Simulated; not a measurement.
## LiNbO3: 9 runs along one coordinate

System: LiNbO3 (R-3, 10 atoms in the cell).
Method: DFT LDA, scalar-relativistic, plane waves, PAW, no spin polarisation.

The 9 runs differ only in the geometry, by a shift of atoms along one path in a fixed cell. The shift s is measured from run 5: Li1 moves along the Cartesian direction (0.00, 0.00, 1.00), and Li2, Nb3, Nb4, O5, O6, O7 and O8 with it in fixed proportion. The structure derives from an entry of the Crystallography Open Database.

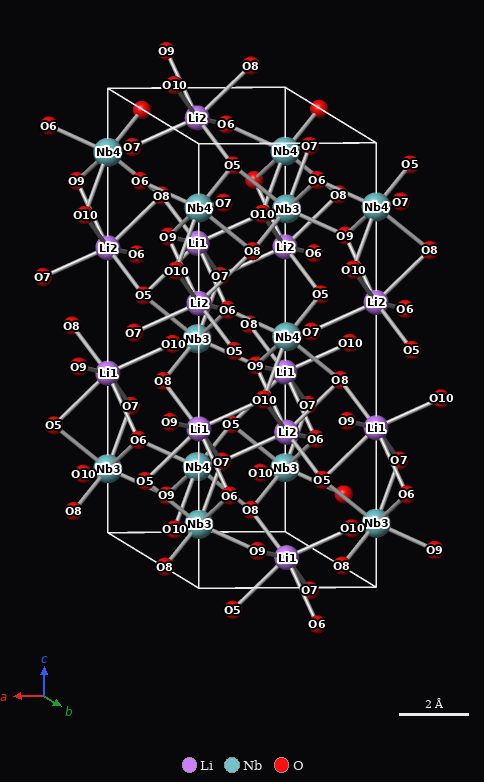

Figure 1. The structure of run 5 (ball-and-stick view of the cell 3 times as large as that of the calculation, set on its symmetry axes, seen at an oblique angle; bonded neighbours outside the cell are drawn too; atoms are numbered from 1 in the order of the input). An atom can appear more than once, as a periodic image.

### Input of run 5
```yaml
crystal:
  lattice:
    - [2.5728411689, 1.4854305414, 4.6197937252]
    - [-2.5728411689, 1.4854305414, 4.6197937252]
    - [0.0, -2.9708610829, 4.6197937252]
  atoms:
    - { symbol: Li, position: [0.3588794003, 0.3588794003, 0.3588794003] }
    - { symbol: Li, position: [0.6411205997, 0.6411205997, 0.6411205997] }
    - { symbol: Nb, position: [0.1439511792, 0.1439511792, 0.1439511792] }
    - { symbol: Nb, position: [0.8560488208, 0.8560488208, 0.8560488208] }
    - { symbol: O, position: [0.5600048621, 0.9535185172, 0.221783957] }
    - { symbol: O, position: [0.221783957, 0.5600048621, 0.9535185172] }
    - { symbol: O, position: [0.9535185172, 0.221783957, 0.5600048621] }
    - { symbol: O, position: [0.4399951379, 0.0464814828, 0.778216043] }
    - { symbol: O, position: [0.778216043, 0.4399951379, 0.0464814828] }
    - { symbol: O, position: [0.0464814828, 0.778216043, 0.4399951379] }
basis:
  ecutwfc: 420
kpoints:
  mp_grid: { grid: [6, 6, 6] }
hamiltonian:
  xc: lda
scf:
  occupations: { method: gaussian, width: 0.05 }
output:
  forces: true
  stress: true
  eigenvalues: true
```

Command:
```bash
dft run input.yaml --threads 2 --pin off --max-ram 5120MiB --backend cpu --events-out ev --progress --plain --runs-dir out
```

Lattice vectors (Å) and fractional positions of run 5:
```
   2.572841    1.485431    4.619794
  -2.572841    1.485431    4.619794
   0.000000   -2.970861    4.619794
Li  0.358879  0.358879  0.358879
Li  0.641121  0.641121  0.641121
Nb  0.143951  0.143951  0.143951
Nb  0.856049  0.856049  0.856049
O   0.560005  0.953519  0.221784
O   0.221784  0.560005  0.953519
O   0.953519  0.221784  0.560005
O   0.439995  0.046481  0.778216
O   0.778216  0.439995  0.046481
O   0.046481  0.778216  0.439995
```

Run 3 differs from it as follows:
```diff
-    - { symbol: Li, position: [0.3588794003, 0.3588794003, 0.3588794003] }
-    - { symbol: Li, position: [0.6411205997, 0.6411205997, 0.6411205997] }
-    - { symbol: Nb, position: [0.1439511792, 0.1439511792, 0.1439511792] }
-    - { symbol: Nb, position: [0.8560488208, 0.8560488208, 0.8560488208] }
-    - { symbol: O, position: [0.5600048621, 0.9535185172, 0.221783957] }
-    - { symbol: O, position: [0.221783957, 0.5600048621, 0.9535185172] }
-    - { symbol: O, position: [0.9535185172, 0.221783957, 0.5600048621] }
-    - { symbol: O, position: [0.4399951379, 0.0464814828, 0.778216043] }
-    - { symbol: O, position: [0.778216043, 0.4399951379, 0.0464814828] }
-    - { symbol: O, position: [0.0464814828, 0.778216043, 0.4399951379] }
+    - { symbol: Li, position: [0.3523856039, 0.3523856039, 0.3523856039] }
+    - { symbol: Li, position: [0.6476143961, 0.6476143961, 0.6476143961] }
+    - { symbol: Nb, position: [0.1444474444, 0.1444474444, 0.1444474444] }
+    - { symbol: Nb, position: [0.8555525556, 0.8555525556, 0.8555525556] }
+    - { symbol: O, position: [0.5606374676, 0.9621741976, 0.2164742879] }
+    - { symbol: O, position: [0.2164742879, 0.5606374676, 0.9621741976] }
+    - { symbol: O, position: [0.9621741976, 0.2164742879, 0.5606374676] }
+    - { symbol: O, position: [0.4393625324, 0.0378258024, 0.7835257121] }
+    - { symbol: O, position: [0.7835257121, 0.4393625324, 0.0378258024] }
+    - { symbol: O, position: [0.0378258024, 0.7835257121, 0.4393625324] }
```

### Results, with one run withheld

```csv
run,shift s of Li1 (Å),"free energy per atom, from the lowest run given (meV)",pressure (GPa),gap on the mesh (eV),force along the path (eV/Å)
1,−0.1500,5.90,1.10,3.97,1.075
2,−0.1200,3.11,0.79,3.97,0.787
3,−0.0900,?,?,?,?
4,−0.0600,0.01,0.23,3.97,0.255
5,0.0000,0.00,−0.23,3.97,−0.249
6,0.0300,1.13,−0.43,3.97,−0.502
7,0.0600,3.02,−0.60,3.97,−0.761
8,0.0750,4.26,−0.67,3.96,−0.894
9,0.0900,5.70,−0.75,3.96,−1.030
```

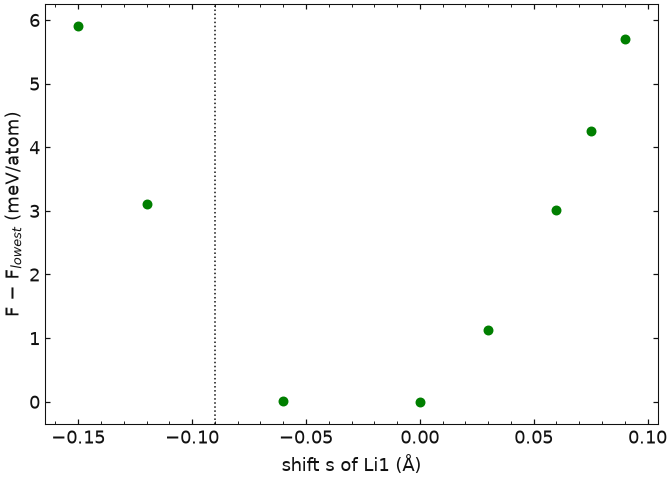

Figure 2. Free energy per atom of the runs given; the dotted line marks run 3.

Fit the runs given and predict run 3.

A cubic polynomial in the coordinate, fitted to the 8 runs given, misses them by at most 0.02 meV per atom. With x = s + 0.0094, it reads F = −0.21353 + 17.468 x + 426.13 x² − 48.097 x³ (meV per atom). At run 3 it gives 1.17 meV per atom, and the run itself gives 1.17. The slope of the fit gives a force −dF/ds of 0.522 eV/Å along the path (summed over the atoms that move), and the printed forces give 0.515 eV/Å. The fit has its minimum at s = −0.0298 Å.

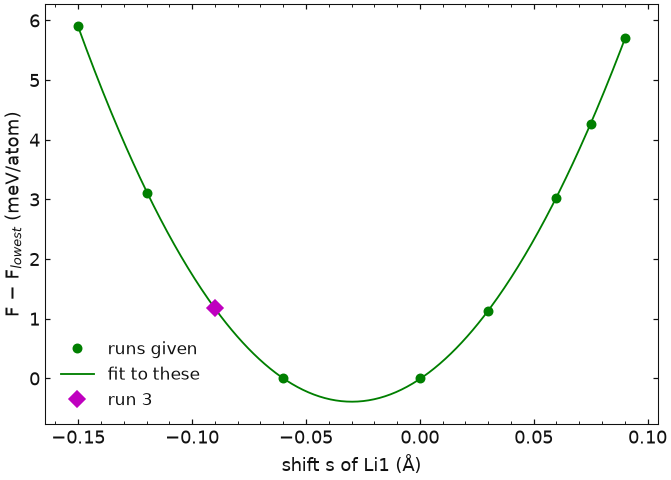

Figure 3. The fit and the withheld run.

### Output, shortened to warnings, some set-up lines, iterations and results (run 3)
```
Basis set: ecut = 420 eV, 2079 PW (Γ)
Symmetry: 6 space group operations
k-points: 40 of 216
Initial density: superposition of atomic densities (neutral atoms: chi_scale 0, normalization atom), corrected by the library's trained network
[...]
SCF iter   1: F=—  HF=-12631.130895 eV  |F-HF|=—  |Δ(HF+E_count)|=         —  Δρ=2.04e-2  dr2=4.07e-1  ethr=1.77e-3  ⟨swp⟩=6.3  Hψ=7423  notcnv=0
SCF iter   2: F=—  HF=-12631.043650 eV  |F-HF|=—  |Δ(HF+E_count)|=   8.72e-2  Δρ=7.47e-3  dr2=4.80e-2  ethr=5.98e-4  ⟨swp⟩=2.0  Hψ=2956  notcnv=0  defer=160
SCF iter   3: F=—  HF=-12631.033184 eV  |F-HF|=—  |Δ(HF+E_count)|=   1.05e-2  Δρ=2.90e-3  dr2=6.71e-3  ethr=7.05e-5  ⟨swp⟩=2.0  Hψ=2548  notcnv=0
SCF iter   4: F=—  HF=-12631.030879 eV  |F-HF|=—  |Δ(HF+E_count)|=   2.31e-3  Δρ=4.94e-4  dr2=2.63e-4  ethr=9.86e-6  ⟨swp⟩=2.0  Hψ=2630  notcnv=0
SCF iter   5: F=—  HF=-12631.030852 eV  |F-HF|=—  |Δ(HF+E_count)|=   2.63e-5  Δρ=9.32e-5  dr2=1.09e-5  ethr=3.86e-7  ⟨swp⟩=2.0  Hψ=2317  notcnv=0
SCF iter   6: F=—  HF=-12631.030850 eV  |F-HF|=—  |Δ(HF+E_count)|=   2.57e-6  Δρ=2.67e-5  dr2=7.45e-7  ethr=1.60e-8  ⟨swp⟩=2.4  Hψ=2627  notcnv=0
SCF iter   7: F=-12631.030850 eV  HF=-12631.030850 eV  |F-HF|=1.10e-8  |Δ(HF+E_count)|=   7.71e-8  Δρ=5.10e-6  dr2=2.78e-8  ethr=1.47e-10  ⟨swp⟩=5.3  Hψ=6225  notcnv=0
SCF 1 converged in 7 iterations: F = -12631.030850 eV  dr2 = 2.78e-8
SCF converged after 7 iterations
Free energy (F): -12631.030850 eV
Harris-Foulkes:  -12631.030850 eV  (|F-HF|=1.10e-8)
Internal energy: -12631.030850 eV  (E = F + TS)
E sigma→0 (E₀):  -12631.030850 eV
Fermi energy:    8.769288 eV
--- Per-component energies (eV) ---
  E_band       = -539.409857
  E_kinetic    = 1886.103119
  E_local      = -4561.667044  (includes V_loc(G=0)·N_el)
  E_nonlocal   = 472.246566
  E_hartree    = 1571.178202
  E_xc         = -807.990952
  E_vxc        = -1016.020732  (∫ρ·V_xc dr)
  E_paw        = -6847.326413  (= ΣΔE_a)
  E_vpaw       = -462.442911  (= ΣTr[D̂ρ^β])
  E_aug_tail   = 0.015173  (compensation charges beyond the density's cutoff)
  E_ewald      = -4345.022419
  E_core_change = 1.432918  (= ΣΔE_core)
  E_smearing   = -0.000000  (= −TS)
  E_closure    = 0.000000  (closes the sum)
  Σ components = -12631.030850   (vs F -12631.030850, Δ=0.00e0)
--- Forces (eV/Å), atoms counted from 1 ---
  atom   1  Li    -0.00000000    -0.00000000     0.11393844
  atom   2  Li     0.00000000     0.00000000    -0.11393844
  atom   3  Nb    -0.00000000     0.00000000    -0.11203846
  atom   4  Nb     0.00000000    -0.00000000     0.11203846
  atom   5  O      0.05496688    -0.06281725    -0.05761268
  atom   6  O      0.02691790     0.07901134    -0.05761268
  atom   7  O     -0.08188477    -0.01619409    -0.05761268
  atom   8  O     -0.05496688     0.06281725     0.05761268
  atom   9  O     -0.02691790    -0.07901134     0.05761268
  atom  10  O      0.08188477     0.01619409     0.05761268
  max |Σ_I F_I| component: 2.78e-17 eV/Å
--- Stress (GPa, compression-positive) ---
        0.604718      -0.000000       0.000000
        0.000000       0.604718       0.000000
       -0.000000       0.000000       0.279875
  P = ⅓ Tr σ = 0.4964 GPa (4.964 kbar)
```

Timing: 9 timed runs behind this (LDA single point; inputs of 10 atoms) took 1.5 to 1.6 s of wall time each (median 1.5 s), on 2 threads of AMD EPYC 9R45 (Zen 5). The hosts were shared with other jobs. The program was a development build.
